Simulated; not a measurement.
# NbPd3: single-point calculation

- system: NbPd3 (I4/mmm, 4 atoms in the cell)
- method: DFT PBE, scalar-relativistic, plane waves, PAW, no spin polarisation

The structure derives from an entry of the Crystallography Open Database. It belongs to a series of runs on one base structure; here: as before, with the keys of group ecut set back to the reference's.

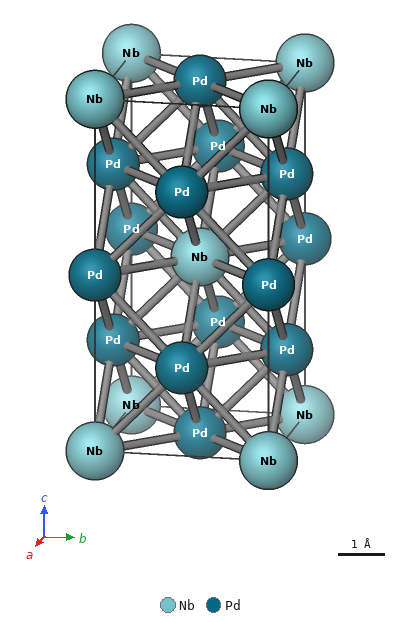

*The structure (ball-and-stick view of the cell 2 times as large as that of the calculation, set on its symmetry axes, seen slightly off an axis).*

Near neighbours in the crystal (not all of them lie inside the picture): Nb has 12 Pd at 2.74 to 2.78 Å; Pd has 4 Nb at 2.74 to 2.78 Å and 8 Pd at 2.74 to 2.78 Å.

Input:
```yaml
crystal:
  lattice:
    - [-1.935, 1.935, 3.98]
    - [1.935, -1.935, 3.98]
    - [1.935, 1.935, -3.98]
  atoms:
    - { symbol: Nb, position: [0.0, 0.0, 0.0] }
    - { symbol: Pd, position: [0.75, 0.25, 0.5] }
    - { symbol: Pd, position: [0.25, 0.75, 0.5] }
    - { symbol: Pd, position: [0.5, 0.5, 0.0] }
basis:
  ecutwfc: 420
kpoints:
  mp_grid: { grid: [6, 6, 6] }
hamiltonian:
  xc: pbe
scf:
  occupations: { method: tetrahedron }
  max_iter: 100
output:
  forces: true
  stress: true
  eigenvalues: true
```

Launch command:
```bash
dft run input.yaml --threads 1 --pin off --max-ram 1331MiB --backend cpu --events-out ev --progress --plain --runs-dir out
```

The program's output:
```
Warning: output.forces, output.stress, relax.cell or npt_langevin: where a Kohn–Sham band that disperses or a degenerate level is filled in part under the method tetrahedron, the forces or the stress that this run publishes need not agree with its energy (scf.occupations.method in the input reference, under Limitations); prefer a smearing scheme for the forces or the stress
Engine: dft, x86_64-unknown-linux-gnu
Pseudopotentials: kind: paw
Pseudopotential: Nb, paw, valence charge 13, recommended cutoff 420 eV (normal), Nb.paw
Pseudopotential: Pd, paw, valence charge 18, recommended cutoff 420 eV (normal), Pd.paw
Functional definition: PBE
  parameter kappa = 0.804
  parameter beta = 0.06672455060314922
  exchange = pbe_x(kappa = kappa, mu = beta*pi^2/3)
  correlation = pbe_c(beta = beta)
Crystal: 4 atoms, lattice volume = 59.608 Å³
Basis set: ecut = 420 eV, 1177 PW (Γ), exchange–correlation on 72×72×72 points (8 copies of the dense FFT grid, shifted against one another)
Bands: 41, of which v1, the nominal top of the filled ones, is band 34 counted from 1 (33 counted from 0)
Symmetry: 16 space group operations
Space group: I4/mmm (ITA 139), of the structure as read, at distance tolerance 3.9e-5 Å
k-points: 30 of 216
Non-local potential: Nb, projectors of the file, l = 0: 3, l = 1: 2, l = 2: 2, l = 3: 1
Non-local potential: Pd, projectors of the file, l = 0: 2, l = 1: 2, l = 2: 2, l = 3: 1
PAW form: soft (Blöchl's): semilocal exchange-correlation on the pseudo side does not see the compensation charge
PAW one-centre angular grid: Nb, 590 points (default); XC on 64 Gauss nodes
PAW one-centre angular grid: Pd, 590 points (default); XC on 64 Gauss nodes
Initial density: superposition of atomic densities (neutral atoms: chi_scale 0, normalization atom), corrected by the library's trained network
Initial wavefunctions: pseudopotential atomic-orbital guess
Functional: x = pbe(κ = 0.804, μ = 0.2195149727645171), c = pbe(β = 0.06672455060314922)
SCF iter   1: F=—  HF=-25472.500240 eV  |F-HF|=—  |Δ(HF+E_count)|=         —  Δρ=3.22e-3  dr2=3.05e-3  ethr=1.77e-3  ⟨swp⟩=6.0  Hψ=4472  notcnv=0
preconditioner: auto → Kerker (q_TF=auto, 2.782 Å⁻¹)  [metal: no gap  n_scr=14 (ndim 8)  ℏωp=28.5 eV  f_vac=0.000]
SCF iter   2: F=—  HF=-25472.501620 eV  |F-HF|=—  |Δ(HF+E_count)|=   1.38e-3  Δρ=1.75e-3  dr2=5.65e-4  ethr=4.55e-6  ⟨swp⟩=2.3  Hψ=2058  notcnv=0  defer=47
SCF iter   3: F=—  HF=-25472.501880 eV  |F-HF|=—  |Δ(HF+E_count)|=   2.60e-4  Δρ=7.47e-4  dr2=2.00e-4  ethr=8.44e-7  ⟨swp⟩=2.3  Hψ=1829  notcnv=0  defer=47
SCF iter   4: F=—  HF=-25472.501984 eV  |F-HF|=—  |Δ(HF+E_count)|=   1.04e-4  Δρ=1.36e-4  dr2=1.18e-5  ethr=2.99e-7  ⟨swp⟩=2.7  Hψ=1875  notcnv=0  defer=47
SCF iter   5: F=—  HF=-25472.501996 eV  |F-HF|=—  |Δ(HF+E_count)|=   1.13e-5  Δρ=1.07e-4  dr2=9.88e-6  ethr=1.77e-8  ⟨swp⟩=2.0  Hψ=1886  notcnv=0  defer=47
SCF iter   6: F=—  HF=-25472.501996 eV  |F-HF|=—  |Δ(HF+E_count)|=   8.29e-8  Δρ=3.03e-5  dr2=5.96e-7  ethr=1.47e-8  ⟨swp⟩=2.1  Hψ=1632  notcnv=0  defer=47
SCF iter   7: F=-25472.502000 eV  HF=-25472.502000 eV  |F-HF|=1.51e-8  |Δ(HF+E_count)|=   4.66e-6  Δρ=7.42e-6  dr2=3.23e-8  ethr=1.49e-10  ⟨swp⟩=3.9  Hψ=4619  notcnv=0
SCF 1 converged in 7 iterations: F = -25472.502000 eV  dr2 = 3.23e-8
  greatest PAW one-centre occupation: 0.999 electrons in one spin orbital (limit 2), on the Pd atom at site 3 (counted from 0), in its partial waves of l = 0
```

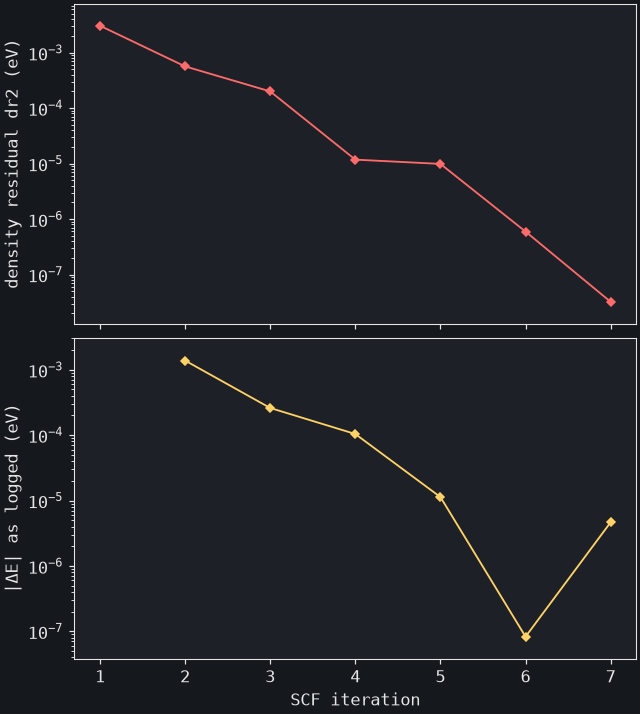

*Convergence of the self-consistent field: density residual dr2 and size of the energy change against the SCF iteration.*

The residual falls at every step.

```
SCF converged after 7 iterations
Stability not checked: this state was not tested for a lower state beside it, because cold or Methfessel-Paxton smearing, or corrected tetrahedra, fill the levels in a way that the test cannot read (fill_not_monotonic; see scf.lower_state_search)
Free energy (F): -25472.502000 eV
Harris-Foulkes:  -25472.502000 eV  (|F-HF|=1.51e-8)
Internal energy: -25472.502535 eV  (E = F + TS)
E sigma→0 (E₀):  -25472.502000 eV
Entropy (-TS):   0.000534 eV (0.134 meV/atom)
Fermi energy:    21.028781 eV
--- Per-component energies (eV) ---
  E_band       = -432.236568
  E_kinetic    = 1939.378703
  E_local      = -6024.259709  (includes V_loc(G=0)·N_el)
  E_nonlocal   = 765.361280
  E_hartree    = 2417.102967
  E_xc         = -685.425664
  E_vxc        = -853.068975  (∫ρ·V_xc dr)
  E_paw        = -14322.229741  (= ΣΔE_a)
  E_vpaw       = -1093.861773  (= ΣTr[D̂ρ^β])
  E_aug_tail   = 0.000658  (compensation charges beyond the density's cutoff)
  E_ewald      = -9562.431029
  E_smearing   = 0.000534  (= −TS)
  E_closure    = 0.000000  (closes the sum)
  Σ components = -25472.502000   (vs F -25472.502000, Δ=0.00e0)
--- Forces (eV/Å), atoms counted from 1 ---
  atom   1  Nb     0.00000000     0.00000000     0.00000000
  atom   2  Pd     0.00000000    -0.00000000     0.00000000
  atom   3  Pd     0.00000000    -0.00000000     0.00000000
  atom   4  Pd     0.00000000     0.00000000     0.00000000
  max |Σ_I F_I| component: 9.02e-17 eV/Å
--- Stress (GPa, compression-positive) ---
       10.103392       0.000000       0.000000
        0.000000      10.103392       0.000000
        0.000000      -0.000000      10.143838
  P = ⅓ Tr σ = 10.1169 GPa (101.169 kbar)
--- Band table (eV; the first three rows and the last of 30) ---
  k-point 0: bands = ["-63.8614", "-63.8136", "-63.7901", "-34.7223", "-29.6868", "-29.6394", "-29.6394", "-29.6250", "-29.6250", "-29.5850", "-29.4200", "-29.4200", "-29.3256", "-10.7616", "-10.7616", "-10.7344", "13.2525", "14.8779", "15.2273", "15.9382", "15.9529", "16.9269", "16.9269", "17.1697", "17.1697", "17.5049", "18.1935", "18.1935", "18.7099", "18.9146", "19.5190", "20.6602", "21.6698", "22.1352", "22.3698", "22.3698", "23.5900", "23.9871", "29.5665", "29.5665", "30.0548"]
  k-point 1: bands = ["-63.8551", "-63.8185", "-63.7914", "-34.7231", "-29.6817", "-29.6637", "-29.6414", "-29.6249", "-29.5830", "-29.5508", "-29.4763", "-29.4172", "-29.3292", "-10.7830", "-10.7690", "-10.7348", "13.9514", "15.2617", "15.7338", "16.3289", "16.3575", "16.4778", "16.6468", "17.2277", "17.3609", "17.7813", "18.1513", "18.1516", "18.6136", "18.9067", "19.2176", "20.2031", "20.4031", "21.5319", "21.6326", "22.2840", "22.8055", "26.2244", "27.9316", "28.0831", "28.9215"]
  k-point 2: bands = ["-63.8412", "-63.8282", "-63.7953", "-34.7224", "-29.7069", "-29.6920", "-29.6354", "-29.6216", "-29.5828", "-29.5152", "-29.4692", "-29.4131", "-29.3394", "-10.8034", "-10.7832", "-10.7351", "15.5133", "15.5698", "15.6072", "15.9866", "16.8778", "16.8879", "17.1690", "17.1704", "17.6668", "17.9179", "17.9280", "18.4702", "18.5052", "18.5700", "18.7221", "20.0342", "20.0465", "20.8215", "21.6634", "22.0218", "22.6289", "24.5517", "25.0886", "27.6464", "29.0693"]
  k-point 29: bands = ["-63.8530", "-63.8137", "-63.7985", "-34.7270", "-29.7034", "-29.7034", "-29.6239", "-29.5825", "-29.5495", "-29.5495", "-29.4312", "-29.4312", "-29.3836", "-10.7575", "-10.7575", "-10.7516", "14.7284", "14.9665", "15.2441", "15.2441", "15.3982", "15.4469", "16.1130", "16.4200", "18.2313", "18.6789", "18.6789", "18.9730", "19.5413", "19.5413", "19.6448", "19.9332", "20.6584", "22.6000", "22.9548", "23.1321", "23.1321", "23.8675", "24.1237", "24.1237", "31.9689"]
```

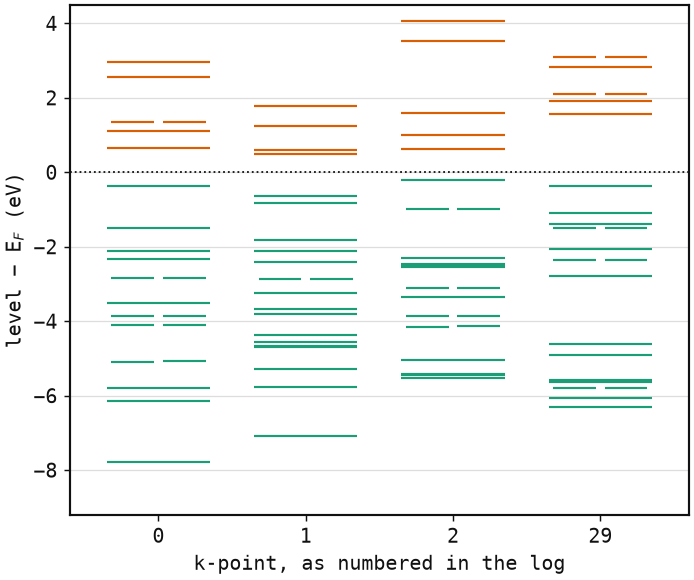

*Kohn–Sham levels near the Fermi level (dotted) at the few k-points that the log prints; levels within 0.02 eV of each other stand side by side.*

The system is metallic on the full mesh.

Results in brief:

- outcome: converged
- space group (tolerance 0.01 Å): I4/mmm (139)
- electrons treated: 67
- free energy: −25472.5020 eV
- Fermi energy: 21.029 eV
- gap on the k-point mesh: none (metallic)
- pressure: 10.12 GPa
- largest force (length of the vector): under 0.001 eV/Å
- hardware: 1 thread of an x86-64 CPU, shared host
- wall time: 8 s
- peak memory: 0.38 GiB

Warnings of the run: forces and stress from tetrahedron occupations may miss the slope of the energy. The cell is under a pressure of 10.1 GPa at this level, so it is not at its equilibrium volume.
